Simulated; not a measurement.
**Phonon calculation, with input and output: WS2**

The run: phonon calculation of WS2 (P6₃/mmc, 6 atoms in the cell). Method and program: DFT, r2SCAN, PAW with the program's default frozen-core files, scalar-relativistic; harmonic phonons by finite displacements, no spin polarisation.

The structure derives from an entry of the Crystallography Open Database. It belongs to a series of runs on one base structure; here: zone-centre phonons by PAW under 2 GPa.

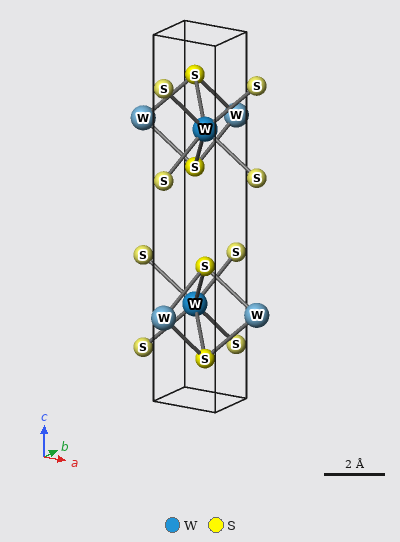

**Figure 1.** The structure (ball-and-stick view of the cell of the calculation, seen slightly off an axis; neighbours outside the cell are drawn fainter). Near neighbours in the crystal (not all of them lie inside the picture): W has 6 S at 2.40 Å; S has 3 W at 2.40 Å.

## The input
```yaml
crystal:
  lattice:
    - [3.16572715888, 0.0, 0.0]
    - [-1.58286357944, 2.74160014105, 0.0]
    - [0.0, 0.0, 12.4018870279]
  atoms:
    - { symbol: W, position: [0.333333333333, 0.666666666667, 0.25] }
    - { symbol: W, position: [0.666666666667, 0.333333333333, 0.75] }
    - { symbol: S, position: [0.333333333333, 0.666666666667, 0.624137975446] }
    - { symbol: S, position: [0.666666666667, 0.333333333333, 0.124137975446] }
    - { symbol: S, position: [0.333333333333, 0.666666666667, 0.875862024554] }
    - { symbol: S, position: [0.666666666667, 0.333333333333, 0.375862024554] }
kpoints:
  mp_grid: { grid: [8, 8, 2] }
scf:
  occupations: { method: fixed }
hamiltonian:
  xc: r2scan
  pseudopotentials: { kind: paw }
phonons:
  supercell: [1, 1, 1]
```

Launch command:
```bash
dft run input.yaml --threads 1 --pin off --max-ram 3072MiB --backend cpu --events-out ev --progress --plain --runs-dir out
```

## The program's output
```
Engine: dft, x86_64-unknown-linux-gnu
Pseudopotentials: kind: paw
Pseudopotential: W, paw, valence charge 14, recommended cutoff 500 eV (meta_gga), W.paw
Pseudopotential: S, paw, valence charge 6, recommended cutoff 500 eV (meta_gga), S.paw
Functional definition: r2SCAN
  parameter k0 = 0.174
  parameter k1 = 0.065
  parameter a1 = 4.9479
  exchange = r2scan_x(k0 = k0, k1 = k1, a1 = a1)
  correlation = r2scan_c
Crystal: 6 atoms, lattice volume = 107.638 Å³
Basis set: ecut = 500 eV, 2745 PW (Γ), exchange–correlation on 120×120×480 points (125 copies of the dense FFT grid, shifted against one another)
Bands: 32, of which v1, the nominal top of the filled ones, is band 26 counted from 1 (25 counted from 0)
Symmetry: 24 space group operations
k-points: 20 of 128
Non-local potential: W, projectors of the file, l = 0: 3, l = 1: 2, l = 2: 2, l = 3: 1
Non-local potential: S, projectors of the file, l = 0: 2, l = 1: 2, l = 2: 2
PAW form: soft (Blöchl's): semilocal exchange-correlation on the pseudo side does not see the compensation charge
PAW frozen core: W, regenerated for the run's functional (the file was generated under x = pbe(κ = 0.804, μ = 0.2195149727645171), c = pbe(β = 0.06672455060314922))
PAW frozen core: S, regenerated for the run's functional (the file was generated under x = pbe(κ = 0.804, μ = 0.2195149727645171), c = pbe(β = 0.06672455060314922))
PAW one-centre angular grid: W, 590 points (default); XC on 160 Gauss nodes
PAW one-centre angular grid: S, 302 points (default); XC on 160 Gauss nodes
Initial density: superposition of atomic densities (neutral atoms: chi_scale 0, normalization atom), corrected by the library's trained network
Initial wavefunctions: pseudopotential atomic-orbital guess
Functional: x = r2scan, c = r2scan; τ floored in thin density (d = 2e-4 eV/Å³)
SCF iter   1: F=—  HF=-24423.121184 eV  |F-HF|=—  |Δ(HF+E_count)|=         —  Δρ=7.93e-3  dr2=4.29e-2  dr2_τ=1.68e-1  ethr=1.77e-3  ⟨swp⟩=5.0  Hψ=2598  notcnv=0  defer=57
preconditioner: auto → Resta (q_TF=auto, 2.417 Å⁻¹)  ε∞=6.8  [insulator: Δε(μ)=1.257 eV  Ē_g=8.887 eV  n_scr=26 (ndim 8)  ℏωp=21.5 eV  f_vac=0.020  ε∞_Penn≈6.8]
SCF iter   2: F=—  HF=-24423.262340 eV  |F-HF|=—  |Δ(HF+E_count)|=   1.41e-1  Δρ=4.69e-3  dr2=1.54e-2  dr2_τ=1.97e-3  ethr=8.24e-5  ⟨swp⟩=2.3  Hψ=1217  notcnv=0  defer=75
SCF iter   3: F=—  HF=-24423.266752 eV  |F-HF|=—  |Δ(HF+E_count)|=   4.41e-3  Δρ=2.67e-3  dr2=3.67e-3  dr2_τ=3.51e-4  ethr=2.96e-5  ⟨swp⟩=2.3  Hψ=854  notcnv=0  defer=77
SCF iter   4: F=—  HF=-24423.270055 eV  |F-HF|=—  |Δ(HF+E_count)|=   3.30e-3  Δρ=2.22e-4  dr2=5.23e-5  dr2_τ=6.52e-6  ethr=7.06e-6  ⟨swp⟩=2.5  Hψ=1033  notcnv=0  defer=77
SCF iter   5: F=—  HF=-24423.270084 eV  |F-HF|=—  |Δ(HF+E_count)|=   2.91e-5  Δρ=7.33e-5  dr2=9.30e-6  dr2_τ=4.12e-7  ethr=1.01e-7  ⟨swp⟩=2.0  Hψ=997  notcnv=0  defer=63
SCF iter   6: F=—  HF=-24423.270088 eV  |F-HF|=—  |Δ(HF+E_count)|=   3.87e-6  Δρ=1.34e-5  dr2=3.36e-7  dr2_τ=3.31e-8  ethr=1.79e-8  ⟨swp⟩=2.0  Hψ=954  notcnv=0  defer=27
SCF iter   7: F=—  HF=-24423.270092 eV  |F-HF|=—  |Δ(HF+E_count)|=   3.69e-6  Δρ=2.72e-6  dr2=5.68e-9  dr2_τ=5.17e-10  ethr=6.46e-10  ⟨swp⟩=2.0  Hψ=957  notcnv=0  defer=27
SCF iter   8: F=—  HF=-24423.270092 eV  |F-HF|=—  |Δ(HF+E_count)|=   9.68e-9  Δρ=5.25e-7  dr2=2.40e-10  dr2_τ=1.18e-11  ethr=1.09e-11  ⟨swp⟩=2.0  Hψ=1051  notcnv=0  defer=27
SCF iter   9: F=-24423.270092 eV  HF=-24423.270092 eV  |F-HF|=7.28e-12  |Δ(HF+E_count)|=  3.49e-10  Δρ=8.31e-8  dr2=8.48e-12  dr2_τ=1.23e-12  ethr=1.00e-12  ⟨swp⟩=10.9  Hψ=3379  notcnv=0
SCF 1 converged in 9 iterations: F = -24423.270092 eV  dr2 = 8.48e-12
  greatest PAW one-centre occupation: 0.999 electrons in one spin orbital (limit 2), on the W atom at site 1 (counted from 0), in its partial waves of l = 0
Initial density: handed on by an earlier stage of this run
Initial wavefunctions: those handed on with the density
iter 1 solved again at ethr=1.00e-12 eV; its pass at ethr=3.10e-3 eV (dr2=8.42e-12 eV) is discarded
SCF iter   1: F=—  HF=-24423.270092 eV  |F-HF|=—  |Δ(HF+E_count)|=         —  Δρ=8.31e-8  dr2=8.52e-12  dr2_τ=1.23e-12  ethr=1.00e-12  ⟨swp⟩=2.0  Hψ=2349  notcnv=0
preconditioner: auto → Resta (q_TF=auto, 2.417 Å⁻¹)  ε∞=6.8  [insulator: Δε(μ)=1.269 eV  Ē_g=8.908 eV  n_scr=26 (ndim 8)  ℏωp=21.5 eV  f_vac=0.015  ε∞_Penn≈6.8]
SCF iter   2: F=-24423.270092 eV  HF=-24423.270092 eV  |F-HF|=1.82e-11  |Δ(HF+E_count)|=  3.27e-11  Δρ=4.76e-8  dr2=2.59e-12  dr2_τ=1.83e-13  ethr=1.00e-12  ⟨swp⟩=4.0  Hψ=1965  notcnv=0
SCF 2 converged in 2 iterations: F = -24423.270092 eV  dr2 = 2.59e-12
Symmetry: 1 space group operations
k-points: 68 of 128 (time reversal used)
iter 1 solved again at ethr=3.84e-8 eV; its pass at ethr=3.10e-3 eV (dr2=2.00e-5 eV) is discarded
SCF iter   1: F=—  HF=-24423.270008 eV  |F-HF|=—  |Δ(HF+E_count)|=         —  Δρ=1.04e-4  dr2=2.74e-5  dr2_τ=1.28e-6  ethr=3.84e-8  ⟨swp⟩=3.1  Hψ=10410  notcnv=0  defer=261
preconditioner: auto → Resta (q_TF=auto, 2.417 Å⁻¹)  ε∞=6.8  [insulator: Δε(μ)=1.268 eV  Ē_g=8.911 eV  n_scr=26 (ndim 8)  ℏωp=21.5 eV  f_vac=0.015  ε∞_Penn≈6.8]
SCF iter   2: F=—  HF=-24423.270005 eV  |F-HF|=—  |Δ(HF+E_count)|=   3.08e-6  Δρ=5.53e-5  dr2=2.42e-6  dr2_τ=1.97e-7  ethr=3.84e-8  ⟨swp⟩=2.2  Hψ=2798  notcnv=0  defer=129
SCF iter   3: F=—  HF=-24423.270010 eV  |F-HF|=—  |Δ(HF+E_count)|=   4.50e-6  Δρ=2.21e-5  dr2=3.38e-7  dr2_τ=2.04e-8  ethr=4.65e-9  ⟨swp⟩=2.5  Hψ=3302  notcnv=0  defer=111
SCF iter   4: F=—  HF=-24423.270010 eV  |F-HF|=—  |Δ(HF+E_count)|=   5.00e-8  Δρ=3.35e-6  dr2=1.00e-8  dr2_τ=1.25e-9  ethr=6.50e-10  ⟨swp⟩=2.1  Hψ=3421  notcnv=0  defer=111
SCF iter   5: F=—  HF=-24423.270010 eV  |F-HF|=—  |Δ(HF+E_count)|=   4.69e-9  Δρ=9.20e-7  dr2=8.24e-10  dr2_τ=4.75e-11  ethr=1.93e-11  ⟨swp⟩=2.1  Hψ=3600  notcnv=0  defer=111
SCF iter   6: F=—  HF=-24423.270010 eV  |F-HF|=—  |Δ(HF+E_count)|=  5.35e-10  Δρ=1.96e-7  dr2=6.00e-11  dr2_τ=5.12e-12  ethr=1.58e-12  ⟨swp⟩=2.0  Hψ=3142  notcnv=0  defer=111
SCF iter   7: F=—  HF=-24423.270010 eV  |F-HF|=—  |Δ(HF+E_count)|=  3.64e-11  Δρ=1.20e-7  dr2=3.67e-11  dr2_τ=4.52e-12  ethr=1.00e-12  ⟨swp⟩=7.2  Hψ=11444  notcnv=0
SCF iter   8: F=-24423.270010 eV  HF=-24423.270010 eV  |F-HF|=0.00e0  |Δ(HF+E_count)|=  7.28e-12  Δρ=3.01e-8  dr2=9.80e-13  dr2_τ=8.68e-14  ethr=1.00e-12  ⟨swp⟩=5.7  Hψ=10449  notcnv=0
SCF 3 converged in 8 iterations: F = -24423.270010 eV  dr2 = 9.80e-13
Symmetry: 2 space group operations
k-points: 42 of 128 (time reversal used)
iter 1 solved again at ethr=1.82e-8 eV; its pass at ethr=3.10e-3 eV (dr2=9.48e-6 eV) is discarded
SCF iter   1: F=—  HF=-24423.270043 eV  |F-HF|=—  |Δ(HF+E_count)|=         —  Δρ=7.25e-5  dr2=9.25e-6  dr2_τ=6.21e-7  ethr=1.82e-8  ⟨swp⟩=3.0  Hψ=5657  notcnv=0  defer=97
preconditioner: auto → Resta (q_TF=auto, 2.417 Å⁻¹)  ε∞=6.8  [insulator: Δε(μ)=1.269 eV  Ē_g=8.913 eV  n_scr=26 (ndim 8)  ℏωp=21.5 eV  f_vac=0.015  ε∞_Penn≈6.8]
SCF iter   2: F=—  HF=-24423.270040 eV  |F-HF|=—  |Δ(HF+E_count)|=   3.35e-6  Δρ=3.94e-5  dr2=1.29e-6  dr2_τ=7.21e-8  ethr=1.78e-8  ⟨swp⟩=2.0  Hψ=1646  notcnv=0  defer=67
SCF iter   3: F=—  HF=-24423.270049 eV  |F-HF|=—  |Δ(HF+E_count)|=   9.57e-6  Δρ=1.21e-5  dr2=1.75e-7  dr2_τ=1.08e-8  ethr=2.49e-9  ⟨swp⟩=2.4  Hψ=2168  notcnv=0  defer=66
SCF iter   4: F=—  HF=-24423.270049 eV  |F-HF|=—  |Δ(HF+E_count)|=   5.98e-9  Δρ=2.37e-6  dr2=8.23e-9  dr2_τ=5.73e-10  ethr=3.37e-10  ⟨swp⟩=2.2  Hψ=2043  notcnv=0  defer=66
SCF iter   5: F=—  HF=-24423.270049 eV  |F-HF|=—  |Δ(HF+E_count)|=   1.70e-9  Δρ=8.72e-7  dr2=1.63e-9  dr2_τ=1.50e-10  ethr=1.58e-11  ⟨swp⟩=2.1  Hψ=2127  notcnv=0  defer=66
SCF iter   6: F=—  HF=-24423.270049 eV  |F-HF|=—  |Δ(HF+E_count)|=  2.55e-11  Δρ=4.40e-7  dr2=7.19e-10  dr2_τ=6.66e-11  ethr=3.13e-12  ⟨swp⟩=2.2  Hψ=2078  notcnv=0  defer=66
SCF iter   7: F=—  HF=-24423.270049 eV  |F-HF|=—  |Δ(HF+E_count)|=  8.37e-11  Δρ=1.27e-7  dr2=5.15e-11  dr2_τ=1.17e-12  ethr=1.38e-12  ⟨swp⟩=2.0  Hψ=1754  notcnv=0  defer=66
SCF iter   8: F=-24423.270049 eV  HF=-24423.270049 eV  |F-HF|=7.28e-12  |Δ(HF+E_count)|=  1.09e-11  Δρ=3.67e-8  dr2=2.82e-12  dr2_τ=1.72e-13  ethr=1.00e-12  ⟨swp⟩=6.0  Hψ=6697  notcnv=0
SCF 4 converged in 8 iterations: F = -24423.270049 eV  dr2 = 2.82e-12
  greatest PAW one-centre occupation: 0.999 electrons in one spin orbital (limit 2), on the W atom at site 0 (counted from 0), in its partial waves of l = 0
iter 1 solved again at ethr=1.05e-12 eV; its pass at ethr=3.10e-3 eV (dr2=5.48e-10 eV) is discarded
SCF iter   1: F=—  HF=-24423.270049 eV  |F-HF|=—  |Δ(HF+E_count)|=         —  Δρ=8.11e-7  dr2=3.68e-10  dr2_τ=2.41e-9  ethr=1.05e-12  ⟨swp⟩=3.4  Hψ=6186  notcnv=0  defer=68
preconditioner: auto → Resta (q_TF=auto, 2.417 Å⁻¹)  ε∞=6.8  [insulator: Δε(μ)=1.268 eV  Ē_g=8.907 eV  n_scr=26 (ndim 8)  ℏωp=21.5 eV  f_vac=0.015  ε∞_Penn≈6.8]
SCF iter   2: F=—  HF=-24423.270049 eV  |F-HF|=—  |Δ(HF+E_count)|=  7.02e-10  Δρ=4.62e-7  dr2=1.05e-10  dr2_τ=6.34e-12  ethr=1.00e-12  ⟨swp⟩=2.0  Hψ=1986  notcnv=0  defer=68
SCF iter   3: F=—  HF=-24423.270049 eV  |F-HF|=—  |Δ(HF+E_count)|=  1.46e-11  Δρ=1.03e-7  dr2=1.73e-11  dr2_τ=2.36e-12  ethr=1.00e-12  ⟨swp⟩=1.0  Hψ=1284  notcnv=0  defer=68
SCF iter   4: F=-24423.270049 eV  HF=-24423.270049 eV  |F-HF|=0.00e0  |Δ(HF+E_count)|=  1.82e-11  Δρ=3.14e-8  dr2=1.35e-12  dr2_τ=5.82e-14  ethr=1.00e-12  ⟨swp⟩=6.3  Hψ=6229  notcnv=0
SCF 5 converged in 4 iterations: F = -24423.270049 eV  dr2 = 1.35e-12
SCF converged after 2 iterations
Free energy (F): -24423.270092 eV
Harris-Foulkes:  -24423.270092 eV  (|F-HF|=1.82e-11)
Internal energy: -24423.270092 eV  (E = F + TS)
E sigma→0 (E₀):  -24423.270092 eV
Fermi energy:    11.430942 eV
--- Per-component energies (eV) ---
  E_band       = -423.679376
  E_kinetic    = 1334.895827
  E_local      = -3577.443917  (includes V_loc(G=0)·N_el)
  E_nonlocal   = 115.623631
  E_hartree    = 1423.436128
  E_xc         = -867.356618
  E_vxc        = -900.868893  (∫ρ·V_xc dr)
  E_paw        = -19624.476534  (= ΣΔE_a)
  E_vpaw       = -287.260028  (= ΣTr[D̂ρ^β])
  E_aug_tail   = -0.000096  (compensation charges beyond the density's cutoff)
  E_vtau       = 44.501822  (kinetic-family band-sum trace: ∫τ·v_τ [+ j·A + Jᵃ·Aᵃ] dr)
  E_ewald      = -3226.333548
  E_core_change = -1.614965  (= ΣΔE_core)
  E_smearing   = -0.000000  (= −TS)
  E_closure    = 0.000000  (closes the sum)
  Σ components = -24423.270092   (vs F -24423.270092, Δ=0.00e0)
--- Forces (eV/Å), atoms counted from 1 ---
  atom   1  W      0.00000000     0.00000000     0.00000000
  atom   2  W      0.00000000    -0.00000000     0.00000000
  atom   3  S      0.00000000     0.00000000     0.00030243
  atom   4  S      0.00000000    -0.00000000     0.00030243
  atom   5  S      0.00000000     0.00000000    -0.00030243
  atom   6  S     -0.00000000    -0.00000000    -0.00030243
  max |Σ_I F_I| component: 2.31e-18 eV/Å
--- Band table (eV; the first three rows and the last of 20) ---
  k-point 0: bands = ["-65.1168", "-65.1168", "-28.7660", "-28.7659", "-28.5932", "-28.5932", "-28.5932", "-28.5932", "-4.9401", "-4.7323", "-3.2845", "-2.8851", "3.5297", "4.5430", "7.4894", "7.6765", "7.6765", "7.6902", "7.6902", "8.9590", "8.9590", "9.0081", "9.0081", "9.7429", "10.2368", "11.4309", "13.8463", "13.8463", "13.8554", "13.8554", "13.9113", "13.9113"]
  k-point 1: bands = ["-65.1168", "-65.1168", "-28.7659", "-28.7659", "-28.5932", "-28.5932", "-28.5932", "-28.5932", "-4.8460", "-4.8460", "-3.0782", "-3.0782", "3.9712", "3.9712", "7.6832", "7.6832", "7.6832", "7.6832", "8.4244", "8.4244", "8.9835", "8.9835", "8.9835", "8.9835", "11.0953", "11.0953", "13.8405", "13.8405", "13.8405", "13.8405", "14.0077", "14.0077"]
  k-point 2: bands = ["-65.1138", "-65.1138", "-28.7554", "-28.7554", "-28.6498", "-28.6498", "-28.6063", "-28.6063", "-4.6702", "-4.4631", "-3.1746", "-2.8022", "3.8459", "4.8546", "7.0329", "7.0674", "7.0736", "7.9280", "7.9542", "8.1107", "8.5632", "8.6212", "9.0172", "9.9289", "10.2223", "10.9225", "13.4205", "13.6705", "13.7220", "13.8111", "13.8738", "13.8799"]
  k-point 19: bands = ["-65.0944", "-65.0944", "-28.9044", "-28.9044", "-28.7973", "-28.7973", "-28.6863", "-28.6863", "-2.3120", "-2.3120", "-2.1685", "-2.1685", "4.7191", "4.7191", "4.7931", "4.7931", "6.1404", "6.1404", "6.7473", "6.7473", "7.3594", "7.3594", "8.2777", "8.2777", "10.5191", "10.5191", "12.9864", "12.9864", "14.3047", "14.3047", "14.8879", "14.8879"]
--- Phonons: 3 displaced members + reference (amplitude 0.0025 Å, Σ member SCF iterations 20) ---
  symmetry images taken by strict's conditions (phonons.symmetry_images: auto; settled by no image being taken that strict refuses)
  ASR residual: 4.092e-4 → 0.000e0 eV/Å²; symmetrization residual: 1.103e-4 eV/Å²
  largest component of a force at the reference: 3.0e-4 eV/Å
  ASR residual per site (eV/Å²): 2.75e-4 2.75e-4 4.09e-4 4.09e-4 4.09e-4 4.09e-4
  Γ frequencies (cm⁻¹): 0.00 0.00 0.00 25.97 25.97 47.32 297.14 297.14 299.61 299.61 357.30 357.30 357.71 357.71 422.67 429.34 439.90 445.00
  density of states and harmonic sums: on the 22×22×5 q-mesh, interpolated from the force constants of a 1×1×1 supercell (no non-analytic term)
  largest difference from the sums on the solved wave vectors: F 7.62e-2 eV, S 3.35e-4 and C_V 2.58e-4 eV/K
  zero-point energy: 0.313790 eV/cell   skipped modes (ω ≤ 0): 3   left out of the sums: 6.89e-5 of the cell's modes: C_V's classical limit lies that fraction below 3 k_B per atom; for a crystal, a wire or a layer, F and S can be off by more, and a phonons.interpolated_qmesh denser along its periods is the remedy for the sampling
```

## Summary

| quantity | value |
| --- | --- |
| outcome | converged |
| space group (tolerance 0.01 Å) | P6₃/mmc (194) |
| electrons treated | 52 |
| free energy | −24423.2701 eV |
| Fermi energy | 11.431 eV |
| gap on the k-point mesh | 1.27 eV |
| largest force (length of the vector) | under 0.001 eV/Å |
| hardware | 1 thread of Intel Xeon (Sapphire Rapids), 64 GiB of memory available, shared host |
| wall time | 70 s |
| peak memory | 0.91 GiB |

## Remarks

Spin–orbit coupling is left out, which matters for W.
